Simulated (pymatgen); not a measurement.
# Simulated neutron powder pattern of Eu₃O₄

Eu₃O₄ is orthorhombic, space group Pnma (No. 62). The neutron powder pattern was calculated from the crystal structure from 5° to 40° for neutrons of 1.494 Å (kinematic theory, the nuclei alone scatter, the atoms at rest). Lines under 1 % of the strongest are left out.

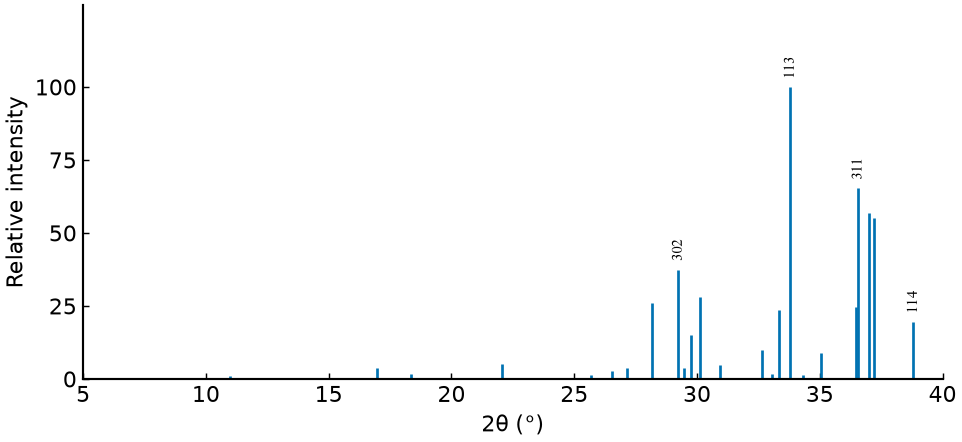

**What d belongs to the highest line, at 2θ = 33.80°?** d = λ / (2 sin θ) = 1.4940 / (2 × sin 16.900°) = 2.570 Å; the planes are (113).

**Where would the line at 30.12° stand with neutrons of 1.15 Å?** The spacing stays at 2.875 Å, so sin θ = 1.15 / (2 × 2.875) = 0.2000 and 2θ = 23.1°.

Run time: 5.1 s on 1 thread of Arm Neoverse N1, shared host (pymatgen, neutron powder pattern, Eu3O4).
